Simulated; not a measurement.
# V_S-Na_Cd (+1) in a 72-atom cell of CdS (P6_3mc)

Aim: the structure, spin and electronic states of V_S-Na_Cd in CdS (P6_3mc) with charge +1. The model is a cell of 72 host atoms with 1 site emptied and Na put on another atom's site.

Main program and level: unnamed code; plane-wave PAW DFT, r2SCAN; relaxation and single points of a defect supercell at fixed charge in a uniform background.

**1. The structure**

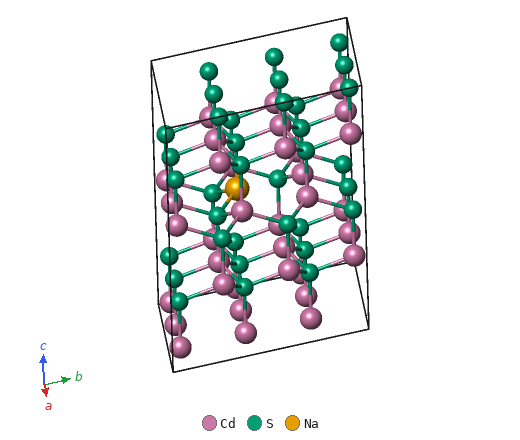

The cell as given, slightly off an axis (cadmium pink, sulfur teal, sodium orange).

The cell holds 71 atoms: 35 Cd, 35 S and 1 Na. Cell: a = 12.492 Å, b = 12.492 Å, c = 13.535 Å, α = 90.0°, β = 90.0°, γ = 120.0°. It derives from CdS (space group P6_3mc). Nearest the centre at fractional (0.500, 0.333, 0.469): Na30 at 1.27 Å, S32 at 3.20 Å, Cd33 at 3.20 Å, S3 at 3.21 Å, Cd61 at 3.21 Å, Cd37 at 3.21 Å, S27 at 3.21 Å, Cd36 at 3.99 Å. The cell carries charge +1.

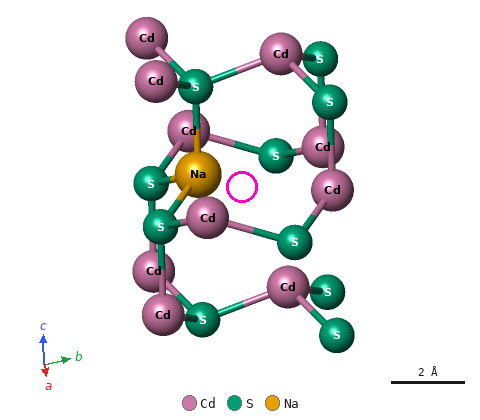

The atoms within 5 Å of the centre. A ring marks the centre wherever it is empty.

Screening for the image-charge correction: ε∞ = (6.29, 6.29, 6.38), ε0 = (9.82, 9.82, 10.49), computed on the host (DFPT, PBEsol, on the r2SCAN cell), and a cell off the functional's own equilibrium shifts the ionic part.

The cell's shortest repeat is 12.5 Å.

**2. Relaxing the atoms, r2SCAN**

Each atom starts 0.05 Å or so off its site in a random direction: a symmetric start keeps its symmetry, and would miss off-centre moves and Jahn–Teller distortions. Forces are taken at one point at (¼, ¼, ¼). The cell holds 1 electron fewer than the neutral one, with a uniform background that keeps it neutral on the whole.

qp1.relax/input.yaml

```yaml
crystal:
  lattice:
    - [12.49167814, -9.0e-08, 0.0]
    - [-6.245839, 10.81811065, 0.0]
    - [0.0, 0.0, 13.53501593]
  atoms:
    - { symbol: Cd, position: [0.22222222, 0.11111111, 0.25005261] }
    - { symbol: Cd, position: [0.11111111, 0.22222222, 5.261e-05] }
    - { symbol: S, position: [0.22222222, 0.11111111, 0.43844739] }
    - { symbol: S, position: [0.11111111, 0.22222222, 0.18844739] }
    - { symbol: Cd, position: [0.22222222, 0.11111111, 0.75005261] }
    - { symbol: Cd, position: [0.11111111, 0.22222222, 0.50005261] }
    - { symbol: S, position: [0.22222222, 0.11111111, 0.93844739] }
    - { symbol: S, position: [0.11111111, 0.22222222, 0.68844739] }
    - { symbol: Cd, position: [0.22222222, 0.44444444, 0.25005261] }
    - { symbol: Cd, position: [0.11111111, 0.55555556, 5.261e-05] }
    - { symbol: S, position: [0.22222222, 0.44444444, 0.43844739] }
    - { symbol: S, position: [0.11111111, 0.55555556, 0.18844739] }
    - { symbol: Cd, position: [0.22222222, 0.44444444, 0.75005261] }
    - { symbol: Cd, position: [0.11111111, 0.55555556, 0.50005261] }
    - { symbol: S, position: [0.22222222, 0.44444444, 0.93844739] }
    - { symbol: S, position: [0.11111111, 0.55555556, 0.68844739] }
    - { symbol: Cd, position: [0.22222222, 0.77777778, 0.25005261] }
    - { symbol: Cd, position: [0.11111111, 0.88888889, 5.261e-05] }
    - { symbol: S, position: [0.22222222, 0.77777778, 0.43844739] }
    - { symbol: S, position: [0.11111111, 0.88888889, 0.18844739] }
    - { symbol: Cd, position: [0.22222222, 0.77777778, 0.75005261] }
    - { symbol: Cd, position: [0.11111111, 0.88888889, 0.50005261] }
    - { symbol: S, position: [0.22222222, 0.77777778, 0.93844739] }
    - { symbol: S, position: [0.11111111, 0.88888889, 0.68844739] }
    - { symbol: Cd, position: [0.55555556, 0.11111111, 0.25005261] }
    - { symbol: Cd, position: [0.44444444, 0.22222222, 5.261e-05] }
    - { symbol: S, position: [0.55555556, 0.11111111, 0.43844739] }
    - { symbol: S, position: [0.44444444, 0.22222222, 0.18844739] }
    - { symbol: Cd, position: [0.55555556, 0.11111111, 0.75005261] }
    - { symbol: Na, position: [0.44444444, 0.22222222, 0.50005261] }
    - { symbol: S, position: [0.55555556, 0.11111111, 0.93844739] }
    - { symbol: S, position: [0.44444444, 0.22222222, 0.68844739] }
    - { symbol: Cd, position: [0.55555556, 0.44444444, 0.25005261] }
    - { symbol: Cd, position: [0.44444444, 0.55555556, 5.261e-05] }
    - { symbol: S, position: [0.44444444, 0.55555556, 0.18844739] }
    - { symbol: Cd, position: [0.55555556, 0.44444444, 0.75005261] }
    - { symbol: Cd, position: [0.44444444, 0.55555556, 0.50005261] }
    - { symbol: S, position: [0.55555556, 0.44444444, 0.93844739] }
    - { symbol: S, position: [0.44444444, 0.55555556, 0.68844739] }
    - { symbol: Cd, position: [0.55555556, 0.77777778, 0.25005261] }
    - { symbol: Cd, position: [0.44444444, 0.88888889, 5.261e-05] }
    - { symbol: S, position: [0.55555556, 0.77777778, 0.43844739] }
    - { symbol: S, position: [0.44444444, 0.88888889, 0.18844739] }
    - { symbol: Cd, position: [0.55555556, 0.77777778, 0.75005261] }
    - { symbol: Cd, position: [0.44444444, 0.88888889, 0.50005261] }
    - { symbol: S, position: [0.55555556, 0.77777778, 0.93844739] }
    - { symbol: S, position: [0.44444444, 0.88888889, 0.68844739] }
    - { symbol: Cd, position: [0.88888889, 0.11111111, 0.25005261] }
    - { symbol: Cd, position: [0.77777778, 0.22222222, 5.261e-05] }
    - { symbol: S, position: [0.88888889, 0.11111111, 0.43844739] }
    - { symbol: S, position: [0.77777778, 0.22222222, 0.18844739] }
    - { symbol: Cd, position: [0.88888889, 0.11111111, 0.75005261] }
    - { symbol: Cd, position: [0.77777778, 0.22222222, 0.50005261] }
    - { symbol: S, position: [0.88888889, 0.11111111, 0.93844739] }
    - { symbol: S, position: [0.77777778, 0.22222222, 0.68844739] }
    - { symbol: Cd, position: [0.88888889, 0.44444444, 0.25005261] }
    - { symbol: Cd, position: [0.77777778, 0.55555556, 5.261e-05] }
    - { symbol: S, position: [0.88888889, 0.44444444, 0.43844739] }
    - { symbol: S, position: [0.77777778, 0.55555556, 0.18844739] }
    - { symbol: Cd, position: [0.88888889, 0.44444444, 0.75005261] }
    - { symbol: Cd, position: [0.77777778, 0.55555556, 0.50005261] }
    - { symbol: S, position: [0.88888889, 0.44444444, 0.93844739] }
    - { symbol: S, position: [0.77777778, 0.55555556, 0.68844739] }
    - { symbol: Cd, position: [0.88888889, 0.77777778, 0.25005261] }
    - { symbol: Cd, position: [0.77777778, 0.88888889, 5.261e-05] }
    - { symbol: S, position: [0.88888889, 0.77777778, 0.43844739] }
    - { symbol: S, position: [0.77777778, 0.88888889, 0.18844739] }
    - { symbol: Cd, position: [0.88888889, 0.77777778, 0.75005261] }
    - { symbol: Cd, position: [0.77777778, 0.88888889, 0.50005261] }
    - { symbol: S, position: [0.88888889, 0.77777778, 0.93844739] }
    - { symbol: S, position: [0.77777778, 0.88888889, 0.68844739] }
  host:
    repeats: [3, 3, 2]
    atoms:
      - { symbol: Cd, position: [0.66666667, 0.33333333, 0.50010522] }
      - { symbol: Cd, position: [0.33333333, 0.66666667, 0.00010522] }
      - { symbol: S, position: [0.66666667, 0.33333333, 0.87689478] }
      - { symbol: S, position: [0.33333333, 0.66666667, 0.37689478] }
total_charge: 1
basis:
  ecutwfc: 500
  xc_grid: 2
hamiltonian:
  xc: r2scan
  pseudopotentials: { kind: paw, paw: { folder: soft_1 } }
kpoints:
  mp_grid: { grid: [1, 1, 1], shift: [0.25, 0.25, 0.25] }
scf:
  occupations: { method: fixed }
  max_iter: 100
output:
  forces: true
  charged_corrections:
    epsilon: [6.29, 6.29, 6.38]
    static_epsilon: [9.82, 9.82, 10.49]
    defect_position: [0.5, 0.333333, 0.46925]
relax:
  f_tol: 0.02
  max_steps: 80
  random_displacement: { amplitude: 0.05, seed: 6456 }
checkpoint:
  write: "../qp1.relax.run"
  compress: false
  write_wavefunctions: true
  write_every: 100000
```

The run is started by

```sh
$ dft run input.yaml --threads 32 --pin off --max-ram 56524MiB --backend cuda --events-out ev --progress --plain --runs-dir out --max-vram 78GiB
```

Output:

```text
Engine: dft, aarch64-unknown-linux-gnu
[...]
Pseudopotential: Cd, paw, valence charge 20, recommended cutoff 500 eV (meta_gga), soft_1/Cd.paw
Pseudopotential: S, paw, valence charge 6, recommended cutoff 500 eV (meta_gga), soft_1/S.paw
Pseudopotential: Na, paw, valence charge 9, recommended cutoff 500 eV (meta_gga), soft_1/Na.paw
Functional definition: r2SCAN
[...]
Crystal: 71 atoms, lattice volume = 1829.073 Å³
Basis set: ecut = 500 eV, 46549 PW (Γ), exchange–correlation on 192×192×200 points (8 copies of the dense FFT grid, shifted against one another)
Bands: 551, of which v1, the nominal top of the filled ones, is band 459 counted from 1 (458 counted from 0)
[...]
Functional: x = r2scan, c = r2scan; τ floored in thin density (d = 2e-4 eV/Å³)
[...]
SCF iter   1: F=—  HF=-322644.769139 eV  |F-HF|=—  |Δ(HF+E_count)|=         —  Δρ=3.43e-2  dr2=1.96e1  dr2_τ=5.04e-1  ethr=2.13e-3  ⟨swp⟩=1.0  Hψ=2190  notcnv=0  defer=88
[...]
SCF iter   2: F=—  HF=-322642.315703 eV  |F-HF|=—  |Δ(HF+E_count)|=    2.45e0  Δρ=1.59e-2  dr2=4.56e0  dr2_τ=3.77e-1  ethr=2.13e-3  ⟨swp⟩=3.0  Hψ=786  notcnv=0  defer=90
[...]
SCF 1 converged in 8 iterations: F = -322642.906830 eV  dr2 = 3.29e-6
[...]
relax step   1: F+E_penalty+E_count = -322642.90682958 eV  Δ(F+E_penalty+E_count) = +0.000e0 eV  max|allowed force component| = 1.140e0 eV/Å  Δτ_max = 0.0000 Å  (8 SCF iters, dr2 threshold 1.00e-5 eV, [...]
[...]
SCF iter   1: F=—  HF=-322640.315870 eV  |F-HF|=—  |Δ(HF+E_count)|=         —  Δρ=6.12e-3  dr2=6.52e-1  dr2_τ=1.51e1  ethr=6.87e-5  ⟨swp⟩=2.0  Hψ=2017  notcnv=0  defer=90
[...]
SCF iter   2: F=—  HF=-322644.217282 eV  |F-HF|=—  |Δ(HF+E_count)|=    3.90e0  Δρ=2.29e-3  dr2=5.07e-2  dr2_τ=1.35e-2  ethr=6.87e-5  ⟨swp⟩=5.0  Hψ=1216  notcnv=0  defer=90
[...]
SCF 9 converged in 2 iterations: F = -322644.922862 eV  dr2 = 2.67e-8
[...]
```

Elapsed: 12 s, on 1 × NVIDIA GB200 with 32 threads of Arm Neoverse V2, shared host; peak memory 2.8 GiB.

Step by step:

```tsv
step	energy less that of the first step (eV)	largest force component (eV/Å)
1	0.0000	1.1399
2	-1.3348	0.7268
3	-1.7687	0.4274
4	-1.9560	0.1794
5	-2.0085	0.0517
6	-2.0108	0.0941
7	-2.0160	0.0127
8	-2.0160	0.0127
```

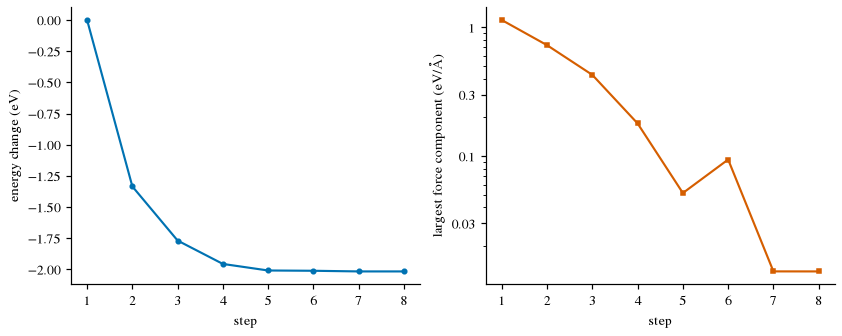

Energy and largest force along the relaxation.

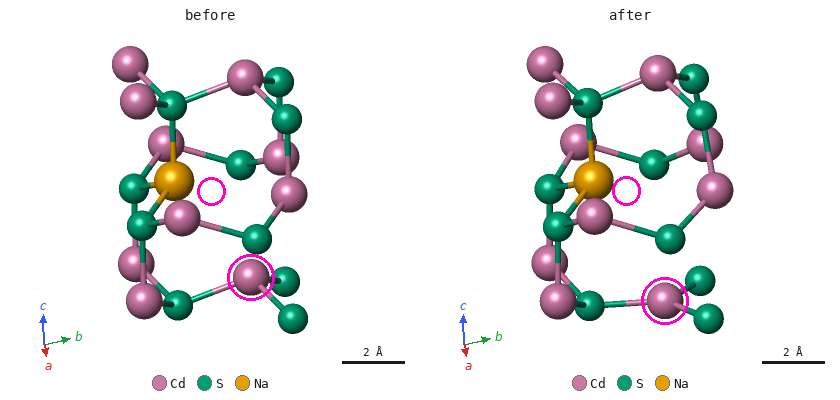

Before and after: the atoms that start within 5 Å of the centre. Cd33, which moves most, is ringed if it is among them. A ring with no atom in it marks the empty centre.

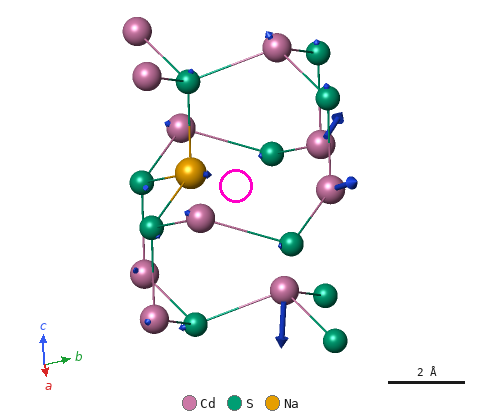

Displacements in the relaxation from the typed sites near the centre, exaggerated, the mean shift taken out; the longest in the cell stands for 0.81 Å. A ring marks the centre wherever it is empty.

The atoms that moved most (Å, from the sites as typed, ahead of the random displacement, the mean shift of all atoms taken out):

```tsv
atom	dx	dy	dz	length
Cd33	0.011	-0.067	-0.803	0.806
Cd37	-0.552	0.317	0.255	0.686
Cd61	0.536	0.316	0.260	0.674
Cd36	0.007	-0.074	0.130	0.150
S38	-0.006	0.002	0.146	0.146
Na30	-0.013	0.140	-0.023	0.142
S28	0.000	-0.116	-0.024	0.119
Cd26	-0.010	-0.096	-0.062	0.114
```

The largest force component ends at 0.0127 eV/Å, within the tolerance of 0.02 eV/Å. The energy fell by 2.02 eV, counted from the randomly displaced start.

The atoms nearest to the centre after the run:

```tsv
atom	distance (Å)
Na30	1.130
S27	3.204
S3	3.216
S32	3.255
Cd61	3.840
Cd37	3.845
Cd33	3.940
S28	4.046
Cd36	4.089
```

**3. Levels and charges at this geometry**

The relaxed structure is kept and the sampling changed to a 2×2×2 shifted mesh. This run also reports how far each state near the gap is spread.

The sampling is now a 2×2×2 shifted mesh.

qp1.point/input.yaml

```yaml
crystal:
  checkpoint: "../qp1.relax.run"
  host: checkpoint
total_charge: 1
basis:
  ecutwfc: 500
  xc_grid: 2
hamiltonian:
  xc: r2scan
  pseudopotentials: { kind: paw, paw: { folder: soft_1 } }
kpoints:
  mp_grid: { grid: [2, 2, 2], shift: [0.5, 0.5, 0.5] }
scf:
  occupations: { method: fermi_dirac, width: 0.01 }
  max_iter: 100
output:
  forces: true
  eigenvalues: true
  charged_corrections:
    epsilon: [6.29, 6.29, 6.38]
    static_epsilon: [9.82, 9.82, 10.49]
    defect_position: [0.5, 0.333333, 0.46925]
  eigenstates: { localisation: true }
  populations: true
checkpoint:
  read: "../qp1.relax.run"
  write: "../qp1.point.run"
  compress: false
  write_wavefunctions: false
  write_every: 100000
```

Output:

```text
crystal.checkpoint: the structure is that of <dir>, a `relax` run, at its step 8: its result, under r2scan at a charge of 1 e; 71 atoms read, 0 with a starting moment; crystal.structure_sha256 for thi [...]
[...]
Crystal: 71 atoms, lattice volume = 1829.073 Å³
Basis set: ecut = 500 eV, 46549 PW (Γ), exchange–correlation on 192×192×200 points (8 copies of the dense FFT grid, shifted against one another)
Bands: 551, of which v1, the nominal top of the filled ones, is band 459 counted from 1 (458 counted from 0)
[...]
SCF iter   2: F=—  HF=-322644.154351 eV  |F-HF|=—  |Δ(HF+E_count)|=   1.78e-2  Δρ=4.06e-4  dr2=2.62e-3  dr2_τ=5.42e-5  ethr=1.10e-6  ⟨swp⟩=1.5  Hψ=2546  notcnv=0  defer=2
[...]
SCF iter   5: F=—  HF=-322644.179457 eV  |F-HF|=—  |Δ(HF+E_count)|=   4.75e-6  Δρ=1.05e-5  dr2=1.61e-6  dr2_τ=6.08e-8  ethr=1.17e-9  ⟨swp⟩=2.0  Hψ=3724  notcnv=0  defer=2
SCF iter   6: F=—  HF=-322644.179457 eV  |F-HF|=—  |Δ(HF+E_count)|=   7.74e-9  Δρ=2.04e-6  dr2=1.19e-7  dr2_τ=6.30e-9  ethr=1.75e-10  ⟨swp⟩=2.8  Hψ=4268  notcnv=0  defer=2
[...]
SCF 1 converged in 7 iterations: F = -322644.179457 eV  dr2 = 1.69e-8
[...]
SCF converged after 7 iterations
[...]
--- Löwdin populations: 71 sites ---
[...]
spilling = 0.006924 (of n_electrons = 918.000000)
[...]
```

Wall time 7.8 s (1 × NVIDIA GB200 with 32 threads); peak memory 4.2 GiB.

Under r2SCAN at a 2×2×2 shifted mesh the largest force component on this structure is 0.03 eV/Å.

From eigenstates.tsv, first k-point; energies on the run's zero. The participation number counts the atoms that a state is spread over, of 71; bands count from 0.

```tsv
spin	band	energy (eV)	occupation	participation	largest share on	share
both	453	5.660	2.00	42.8	S32	0.06
both	454	5.686	2.00	41.6	S32	0.06
both	455	5.709	2.00	40.9	S27	0.06
both	456	5.752	2.00	31.5	S3	0.11
both	457	5.879	2.00	40.9	S3	0.05
both	458	5.925	2.00	32.0	S27	0.08
both	459	8.665	0.00	47.8	Cd61	0.07
both	460	9.161	0.00	25.4	Cd37	0.10
both	461	9.266	0.00	41.4	Cd37	0.08
both	462	9.428	0.00	47.6	Cd36	0.06
both	463	9.568	0.00	37.0	Cd61	0.10
```

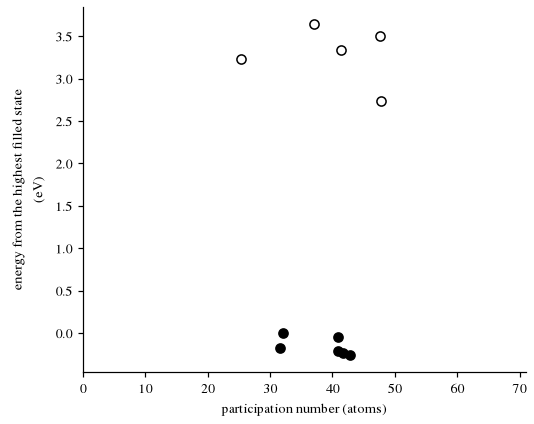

States next to the filling edge at the first k-point: energy against spread. Filled marks are occupied, open marks empty.

Under r2SCAN at the first k-point of a 2×2×2 shifted mesh, the highest filled state is spread over 32 of 71 atoms, and the lowest empty one, 2.74 eV above it, is spread over 48 of 71 atoms.

From the caveats of place-levels on the r2SCAN run of this state at a 2×2×2 shifted mesh, each cut to its opening words:

- charge +1: it parts from the run at its places by a charge that spreads by about 3.2 Å along one vector (1.9 Å or more is wide), by its potential at epsilon [6.29, 6.29, [...]
- charge +1: the far atoms show a dipole or second moment of the defect's charge, for which the correction takes or leaves out 0.102 eV: further moments aren't read, and [...]

**4. Summary of results**

```json
{
  "charge": "+1",
  "total moment": "none, the run has no spin polarisation",
  "energy gained in the first finished relaxation of this state as set up": "2.02 eV, from the randomly displaced start",
  "largest displacement from the ideal sites": "0.81 Å",
  "atoms nearest to the centre": "Na 1.13, S 3.20, S 3.22, S 3.26, Cd 3.84, Cd 3.85 Å",
  "highest filled state at the first k-point": "spread over 32 of 71 atoms",
  "lowest empty state at the first k-point": "2.74 eV above it, spread over 48 of 71 atoms"
}
```

What this shows: At charge +1 the cell relaxes by 2.02 eV from its start (a figure that depends in part on that start) in its first finished relaxation; after the last one (r2SCAN) atoms stand up to 0.81 Å from the ideal sites; at the first k-point the highest filled state is spread over 32 of 71 atoms and the lowest empty one lies 2.74 eV above it. place-levels (r2SCAN) holds charge +1 at 0 μB (lowest) and 2 μB (1.88 eV over the lowest), and puts (+2/+1) at 0.00 eV (with band filling) and (+1/0) at 1.69 eV (no change of the lowest state) above the valence top, with a gap of 1.63 eV. The energy fell by 2.016 eV from the randomly displaced start; against the sites as typed, Cd33 ends farthest off, by 0.81 Å, once the mean shift is taken out. Against a neutral run at the same places, place-levels reads the difference in charge as wide (3.24 Å where it is widest against the cell, wide from 1.87 Å); the carrier so read can be that of either run. Keep in mind: r2SCAN makes the gap too small and tends to spread out bound carriers; spin–orbit coupling, which can matter with heavy atoms, is left out.

[Logs are printed without paths, hosts, clocks, repeated set-up lines and the standing remarks that a program may print on its own settings, such as how far it seeks lower states.]

[Hosts, paths, dates, database ids (printed as entryN), source tags and the programs' standing remarks are cut or masked in the printed files.]

[A defect's name tells the site on which it was built; relaxed atoms can leave that site.]

[For some hosts the program warned that the k-mesh of the response run may be too coarse for force constants and the static dielectric constant; such warnings are not shown here.]
